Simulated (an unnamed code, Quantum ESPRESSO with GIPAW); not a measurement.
# CaAlF5: from the crystal structure to its NMR spectrum

What would the 43Ca NMR spectrum of CaAlF5 look like, and which site gives which line?

Main program and level: Quantum ESPRESSO with GIPAW 8.0dev (patched build); DFT, PBEsol, plane-wave PAW (pslibrary 1.0.0 recipes), scalar-relativistic, GIPAW; a patched development version of the program.

### Step 1. Set-up

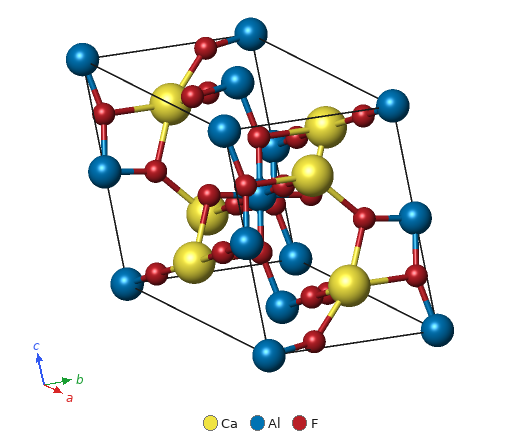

The starting structure, seen slightly off an axis (calcium yellow, aluminium blue, fluorine red). This picture shows the conventional cell, with its axes. Some periodic images of atoms are drawn too.

The cell is an entry of the Crystallography Open Database; it need not be the form that is stable at ambient conditions.

This structure had its atoms relaxed beforehand (DFT, PBEsol, plane-wave PAW (pslibrary 1.0.0 recipes), Quantum ESPRESSO with GIPAW), starting from the database entry, since shieldings follow bond lengths closely.

### Step 2. Self-consistent run

GIPAW is a response on top of the ground state, so the wavefunctions come first. Their errors pass straight into the induced current, hence the tight threshold. No empty states are asked for: the response is solved without them. The mesh has a spacing of 0.48 Å⁻¹ at most. The PAW files were made with ld1.x from the pslibrary 1.0.0 recipes, with GIPAW reconstruction switched on (the recipe of F slightly mended, as the packaged one fails to give a sound file).

File scf.in:

```
&control
  calculation = 'scf'
  prefix = 'x'
  outdir = './tmp/'
  pseudo_dir = './'
/
&system
  ibrav = 0
  nat = 14
  ntyp = 3
  ecutwfc = 55
  ecutrho = 330
  nbnd = 48
/
&electrons
  conv_thr = 1.0d-10
  mixing_beta = 0.7
  electron_maxstep = 100
/
ATOMIC_SPECIES
  Ca 40.078 Ca.pbesol-spn-kjpaw_psl.1.0.0-gipaw.UPF
  Al 26.982 Al.pbesol-n-kjpaw_psl.1.0.0-gipaw.UPF
  F 18.998 F.pbesol-n-kjpaw_psl.1.0.0-gipaw.UPF
CELL_PARAMETERS angstrom
  4.35600000 -3.15850000 0.00000000
  4.35600000 3.15850000 0.00000000
  -3.11047072 0.00000000 6.65828603
ATOMIC_POSITIONS crystal
  Ca 0.54313132 0.45686868 0.25000000
  Ca 0.45686868 0.54313132 0.75000000
  Al 0.00000000 0.00000000 0.00000000
  Al 0.00000000 0.00000000 0.50000000
  F 0.75883204 0.79438015 0.88578643
  F 0.20561985 0.24116796 0.61421357
  F 0.24116796 0.20561985 0.11421357
  F 0.79438015 0.75883204 0.38578643
  F 0.72614171 0.29689873 0.97363222
  F 0.70310127 0.27385829 0.52636778
  F 0.27385829 0.70310127 0.02636778
  F 0.29689873 0.72614171 0.47363222
  F 0.94078163 0.05921837 0.25000000
  F 0.05921837 0.94078163 0.75000000
K_POINTS automatic
  3 3 2 0 0 0
```

The run is started by

```console
$ mpirun -np 4 pw.x -nk 4 -in scf.in > scf.out
```

Log:

```text
using ibrav=0 with symmetry is DISCOURAGED, use correct ibrav instead

     bravais-lattice index     =            0
     lattice parameter (alat)  =      10.1679  a.u.
     unit-cell volume          =    1236.3966 (a.u.)^3
     number of atoms/cell      =           14
     number of atomic types    =            3
     number of electrons       =        96.00
     number of Kohn-Sham states=           48
     kinetic-energy cutoff     =      55.0000  Ry
     charge density cutoff     =     330.0000  Ry
     scf convergence threshold =      1.0E-10
     mixing beta               =       0.7000
     number of iterations used =            8  plain     mixing
     Exchange-correlation= SLA-PW-PSX-PSC
                           (   1   4  10   8   0   0   0)
[...]
Ca               10.00    40.07800     Ca( 1.00)
     Al                3.00    26.98200     Al( 1.00)
     F                 7.00    18.99800     F ( 1.00)

      4 Sym. Ops., with inversion, found ( 2 have fractional translation)
[...]
number of k points=     8
[...]
Dense  grid:   125199 G-vectors     FFT dimensions: (  60,  60,  90)

     Smooth grid:    68105 G-vectors     FFT dimensions: (  48,  48,  72)

     Check: negative core charge=   -0.000002

     Initial potential from superposition of free atoms

     starting charge      95.9864, renormalised to      96.0000
     Starting wfcs are   64 randomized atomic wfcs

     Self-consistent Calculation

     iteration #  1     ecut=    55.00 Ry     beta= 0.70
     Davidson diagonalization with overlap
     ethr =  1.00E-02,  avg # of iterations =  2.0

     total energy              =    -929.58884163 Ry
     estimated scf accuracy    <       1.68086664 Ry

     iteration #  2     ecut=    55.00 Ry     beta= 0.70
     Davidson diagonalization with overlap
     ethr =  1.75E-03,  avg # of iterations =  4.2

     total energy              =    -930.26002761 Ry
     estimated scf accuracy    <       1.41795847 Ry

     iteration #  3     ecut=    55.00 Ry     beta= 0.70
     Davidson diagonalization with overlap
     ethr =  1.48E-03,  avg # of iterations =  2.0

     total energy              =    -930.48754372 Ry
     estimated scf accuracy    <       0.03352558 Ry

[...]
total energy              =    -930.52969604 Ry
[...]
iteration # 15     ecut=    55.00 Ry     beta= 0.70
     Davidson diagonalization with overlap
     ethr =  1.46E-12,  avg # of iterations =  6.0

     total energy              =    -930.52969604 Ry
     estimated scf accuracy    <          5.6E-10 Ry

     iteration # 16     ecut=    55.00 Ry     beta= 0.70
     Davidson diagonalization with overlap
     ethr =  5.78E-13,  avg # of iterations =  5.1

     End of self-consistent calculation
     [one-electron energies left out]

!    total energy              =    -930.52969604 Ry
     total all-electron energy =     -5681.778527 Ry
     estimated scf accuracy    <          3.3E-11 Ry

     The total energy is the sum of the following terms:
     one-electron contribution =    -314.68316589 Ry
     hartree contribution      =     211.46473699 Ry
     xc contribution           =    -124.66181957 Ry
     ewald contribution        =    -411.35072678 Ry
     one-center paw contrib.   =    -291.29872078 Ry

     convergence has been achieved in  16 iterations
[...]
JOB DONE.
```

Run time: 67 s. Hardware: 4 MPI ranks of Arm Neoverse V1, shared host; peak memory 1.1 GiB.

It converged in 16 cycles to an estimated accuracy of 3e-11 Ry, on 8 irreducible k-points.

### Step 3. Shieldings

The job finds the current that a weak uniform field induces (applied as a long wave, q_gipaw) and the field that this current makes at each nucleus. On atoms with p or d valence electrons much of the paramagnetic part arises close to the nucleus, where the PAW partial waves rebuild the true states. pawproj makes the reconstruction use the PAW data sets' own projectors.

File nmr.in:

```
&inputgipaw
  job = 'nmr'
  prefix = 'x'
  tmp_dir = './tmp/'
  restart_mode = 'from_scratch'
  verbosity = 'low'
  q_gipaw = 0.01
  spline_ps = .true.
  conv_threshold = 1.0d-11
  use_nmr_macroscopic_shape = .false.
  pawproj(1) = .true.
  pawproj(2) = .true.
  pawproj(3) = .true.
/
```

The run is started by

```console
$ mpirun -np 4 gipaw.x -in nmr.in > nmr.out
```

Log:

```text
[banner, memory and clock lines left out]
[a note of our patched build left out]

     Parallelizing q-star over 1 images

     IMPORTANT: XC functional enforced from input :
     Exchange-correlation= PBESOL
                           (   1   4  10   8   0   0   0)
     Any further DFT definition will be discarded
     Please, verify this is what you really want

     Check: negative core charge=   -0.000002
[...]
projs nearly linearly dependent: l=0  n1,n2= 1, 2  s=  0.99168239
[...]
alpha_pv=     71.8457 eV

     spline_ps is .false., expect some extrapolation errors

     q-space interpolation up to    66.00 Rydberg

     GIPAW job: nmr
     NMR macroscopic correction: no
[...]
Computing the magnetic susceptibility     isolve=0    ethr=  0.1000E-10
     Starting from scratch
     k-point #    1 of     8      pool #  1    cpu time:       2.0
[...]
End of magnetic susceptibility calculation

     f-sum rule (1st term):
           -83.4639         -0.0000          0.0101
            -0.0000        -83.4986         -0.0000
             0.0101          0.0000        -83.4829

     f-sum rule (2nd term):
            -4.2410         -0.0000         -0.0095
            -0.0000         -4.2054          0.0000
            -0.0095          0.0000         -4.2225

     f-sum rule (should be   -87.6786):
           -87.7049         -0.0000          0.0006
            -0.0000        -87.7041         -0.0000
             0.0006          0.0000        -87.7054

[... susceptibilities left out ...]
     Contributions to the NMR chemical shifts: -------------------------------

     Macroscopic shape contribution in ppm:                    0.00
             0.0000          0.0000          0.0000
             0.0000          0.0000          0.0000
             0.0000          0.0000          0.0000

     Core contribution in ppm:

     Atom  1  Ca  pos: (  0.665053 -0.050638  0.309365)  core sigma:        1264.01
     Atom  2  Ca  pos: (  0.376008  0.050638  0.928096)  core sigma:        1264.01
     Atom  3  Al  pos: (  0.000000  0.000000  0.000000)  core sigma:         765.91
     Atom  4  Al  pos: ( -0.289045  0.000000  0.618731)  core sigma:         765.91
     Atom  5  F   pos: (  0.745378  0.020867  1.096127)  core sigma:         305.83
     Atom  6  F   pos: (  0.006638  0.020867  0.760066)  core sigma:         305.83
     Atom  7  F   pos: (  0.295683 -0.020867  0.141335)  core sigma:         305.83
     Atom  8  F   pos: (  1.034423 -0.020867  0.477396)  core sigma:         305.83
     Atom  9  F   pos: (  0.265381 -0.251973  1.204832)  core sigma:         305.83
     Atom 10  F   pos: (  0.486634 -0.251973  0.651360)  core sigma:         305.83
     Atom 11  F   pos: (  0.775679  0.251973  0.032629)  core sigma:         305.83
     Atom 12  F   pos: (  0.554426  0.251973  0.586102)  core sigma:         305.83
     Atom 13  F   pos: (  0.665053 -0.517492  0.309365)  core sigma:         305.83
     Atom 14  F   pos: (  0.376008  0.517492  0.928096)  core sigma:         305.83

     Bare contribution in ppm:

     Atom  1  Ca  pos: (  0.665053 -0.050638  0.309365)  bare sigma:         109.14
[...]
Atom  2  Ca  pos: (  0.376008  0.050638  0.928096)  bare sigma:         109.14
[...]
Atom  3  Al  pos: (  0.000000  0.000000  0.000000)  bare sigma:         -16.86
[...]
Atom  4  Al  pos: ( -0.289045  0.000000  0.618731)  bare sigma:         -16.86
[...]
Atom  5  F   pos: (  0.745378  0.020867  1.096127)  bare sigma:          88.72
[...]
Atom  6  F   pos: (  0.006638  0.020867  0.760066)  bare sigma:          88.72
[...]
Atom  7  F   pos: (  0.295683 -0.020867  0.141335)  bare sigma:          88.72
[...]
Atom  8  F   pos: (  1.034423 -0.020867  0.477396)  bare sigma:          88.72
[...]
Atom  9  F   pos: (  0.265381 -0.251973  1.204832)  bare sigma:          86.46
[...]
Atom 10  F   pos: (  0.486634 -0.251973  0.651360)  bare sigma:          86.46
[...]
Atom 11  F   pos: (  0.775679  0.251973  0.032629)  bare sigma:          86.46
[...]
Atom 12  F   pos: (  0.554426  0.251973  0.586102)  bare sigma:          86.46
[...]
Atom 13  F   pos: (  0.665053 -0.517492  0.309365)  bare sigma:          93.17
[...]
Atom 14  F   pos: (  0.376008  0.517492  0.928096)  bare sigma:          93.17
[...]
Diamagnetic contribution in ppm:

     Atom  1  Ca  pos: (  0.665053 -0.050638  0.309365)  dia sigma:          -3.47
[...]
Atom  2  Ca  pos: (  0.376008  0.050638  0.928096)  dia sigma:          -3.47
[...]
Atom  3  Al  pos: (  0.000000  0.000000  0.000000)  dia sigma:           2.07
[...]
Atom  4  Al  pos: ( -0.289045  0.000000  0.618731)  dia sigma:           2.07
[...]
Atom  5  F   pos: (  0.745378  0.020867  1.096127)  dia sigma:          43.50
[...]
Atom  6  F   pos: (  0.006638  0.020867  0.760066)  dia sigma:          43.50
[...]
Atom 11  F   pos: (  0.775679  0.251973  0.032629)  para sigma:         139.06
[...]
Atom 12  F   pos: (  0.554426  0.251973  0.586102)  para sigma:         139.06
[...]
Atom 13  F   pos: (  0.665053 -0.517492  0.309365)  para sigma:         163.76
[...]
Atom 14  F   pos: (  0.376008  0.517492  0.928096)  para sigma:         163.76
[...]
Paramagnetic US occ-occ contribution in ppm:

     Atom  1  Ca  pos: (  0.665053 -0.050638  0.309365)  para_oo sigma:          -3.77
[...]
Atom  2  Ca  pos: (  0.376008  0.050638  0.928096)  para_oo sigma:          -3.77
[...]
Atom  3  Al  pos: (  0.000000  0.000000  0.000000)  para_oo sigma:          -2.34
[...]
Atom  4  Al  pos: ( -0.289045  0.000000  0.618731)  para_oo sigma:          -2.34
[...]
Atom  5  F   pos: (  0.745378  0.020867  1.096127)  para_oo sigma:          -0.35
[...]
Atom  6  F   pos: (  0.006638  0.020867  0.760066)  para_oo sigma:          -0.35
[...]
Atom  7  F   pos: (  0.295683 -0.020867  0.141335)  para_oo sigma:          -0.35
[...]
Atom  8  F   pos: (  1.034423 -0.020867  0.477396)  para_oo sigma:          -0.35
[...]
Atom  9  F   pos: (  0.265381 -0.251973  1.204832)  para_oo sigma:          -0.15
[...]
Atom 10  F   pos: (  0.486634 -0.251973  0.651360)  para_oo sigma:          -0.15
[...]
Atom 11  F   pos: (  0.775679  0.251973  0.032629)  para_oo sigma:          -0.15
[...]
Atom 12  F   pos: (  0.554426  0.251973  0.586102)  para_oo sigma:          -0.15
[...]
Atom 13  F   pos: (  0.665053 -0.517492  0.309365)  para_oo sigma:          -1.05
[...]
Atom 14  F   pos: (  0.376008  0.517492  0.928096)  para_oo sigma:          -1.05
[...]
Paramagnetic US L_R Q_R contribution in ppm:

     Atom  1  Ca  pos: (  0.665053 -0.050638  0.309365)  para_lq sigma:         264.30
[...]
Atom  2  Ca  pos: (  0.376008  0.050638  0.928096)  para_lq sigma:         264.30
[...]
Atom  3  Al  pos: (  0.000000  0.000000  0.000000)  para_lq sigma:          -7.84
[...]
Atom  4  Al  pos: ( -0.289045  0.000000  0.618731)  para_lq sigma:          -7.84
[...]
Atom  5  F   pos: (  0.745378  0.020867  1.096127)  para_lq sigma:        -302.88
[...]
Atom  6  F   pos: (  0.006638  0.020867  0.760066)  para_lq sigma:        -302.88
[...]
Atom  7  F   pos: (  0.295683 -0.020867  0.141335)  para_lq sigma:        -302.88
[...]
Atom  8  F   pos: (  1.034423 -0.020867  0.477396)  para_lq sigma:        -302.88
[...]
Atom  9  F   pos: (  0.265381 -0.251973  1.204832)  para_lq sigma:        -302.88
[...]
Atom 10  F   pos: (  0.486634 -0.251973  0.651360)  para_lq sigma:        -302.88
[...]
Atom 11  F   pos: (  0.775679  0.251973  0.032629)  para_lq sigma:        -302.88
[...]
Atom 12  F   pos: (  0.554426  0.251973  0.586102)  para_lq sigma:        -302.88
[...]
Atom 13  F   pos: (  0.665053 -0.517492  0.309365)  para_lq sigma:        -299.21
[...]
Atom 14  F   pos: (  0.376008  0.517492  0.928096)  para_lq sigma:        -299.21
[...]
Total NMR chemical shifts in ppm: ---------------------------------------
     (adopting the Simpson convention for anisotropy and asymmetry)-----------

     Atom  1  Ca  pos: (  0.665053 -0.050638  0.309365)  Total sigma:        1132.07
          1159.5987          0.0000         14.7029
            -0.0000       1104.1311          0.0000
            14.8467          0.0000       1132.4790

     Ca      1    anisotropy:     51.03    eta:    0.6423
[...]
Atom  2  Ca  pos: (  0.376008  0.050638  0.928096)  Total sigma:        1132.07
[... its tensor is left out ...]
     Atom  3  Al  pos: (  0.000000  0.000000  0.000000)  Total sigma:         547.83
           561.6268         -2.0479         15.8058
            -1.6063        545.8238         -1.9006
            15.5332         -1.1874        536.0405

     Al      3    anisotropy:     32.19    eta:    0.7938
[...]
Atom  4  Al  pos: ( -0.289045  0.000000  0.618731)  Total sigma:         547.83
[... its tensor is left out ...]
     Atom  5  F   pos: (  0.745378  0.020867  1.096127)  Total sigma:         282.67
           363.2345        -11.2822         64.3420
            -9.1943        230.8513          1.1697
            64.0139          0.2048        253.9188

     F       5    anisotropy:    166.06    eta:    0.1043
[...]
Atom  6  F   pos: (  0.006638  0.020867  0.760066)  Total sigma:         282.67
[... its tensor is left out ...]
     Atom  7  F   pos: (  0.295683 -0.020867  0.141335)  Total sigma:         282.67
[... its tensor is left out ...]
     Atom  8  F   pos: (  1.034423 -0.020867  0.477396)  Total sigma:         282.67
[... its tensor is left out ...]
     Atom  9  F   pos: (  0.265381 -0.251973  1.204832)  Total sigma:         271.78
           242.3437          8.1786        -21.7905
             6.1533        294.0731        -11.0286
           -22.0352        -16.0283        278.9185

     F       9    anisotropy:    -59.55    eta:    0.7801
[...]
Atom 10  F   pos: (  0.486634 -0.251973  0.651360)  Total sigma:         271.78
[... its tensor is left out ...]
     Atom 11  F   pos: (  0.775679  0.251973  0.032629)  Total sigma:         271.78
[... its tensor is left out ...]
     Atom 12  F   pos: (  0.554426  0.251973  0.586102)  Total sigma:         271.78
[... its tensor is left out ...]
     Atom 13  F   pos: (  0.665053 -0.517492  0.309365)  Total sigma:         306.10
           291.6362         -0.0000        -19.9117
             0.0000        298.3368         -0.0000
           -20.1130          0.0000        328.3222

     F      13    anisotropy:     46.54    eta:    0.4997
[...]
Atom 14  F   pos: (  0.376008  0.517492  0.928096)  Total sigma:         306.10
[... its tensor is left out ...]
```

It took 10 min on 4 MPI ranks; peak memory 0.6 GiB.

The f-sum rule is met to 0.027 of 87.7 (0.03 %). Converged shieldings require that this miss be small, but a small miss does not prove them.

From the symmetric part of each tensor, with principal values σ11 ≤ σ22 ≤ σ33: σ_iso is their mean, the span is σ33 − σ11 and the skew 3(σ_iso − σ22)/span. (gipaw.x prints an anisotropy in another convention.)

```
site  atom no.  atoms in cell  σ_iso (ppm)  span (ppm)   skew
  Ca         1              2         1132          62   0.29
  Al         3              2        547.8        40.7   0.16
F(1)         5              4        282.7       171.8   0.87
F(2)         9              4        271.8        75.0  -0.17
F(3)        13              2        306.1        54.3   0.43
```

The macroscopic shape term is switched off. For a spherical sample the valence susceptibility of this run would add about 7 ppm to every site, a rough estimate, since the susceptibility converges slowly and lacks part of the PAW terms. Differences within the crystal don't depend on it, but shieldings of different compounds can't be compared to better than a few ppm without it.

In this run the largest span is that of F(1) (site symmetry 1), with principal values 221.5, 233.1 and 393.4 ppm.

(Continued in part 2 of 2.)

[Banner, clock, file and message-heading lines were taken out of the pw.x and gipaw.x logs.]

[Logs are printed without paths, hosts, clocks, repeated set-up lines and the standing remarks that a program may print on its own settings, such as how far it seeks lower states.]

[Hosts, paths, dates, database ids (printed as entryN), source tags and the programs' standing remarks are cut or masked in the printed files.]

[Where no reference line passes its bar on scatter, no shift is given, so a measured shift of this compound may stand uncompared.]
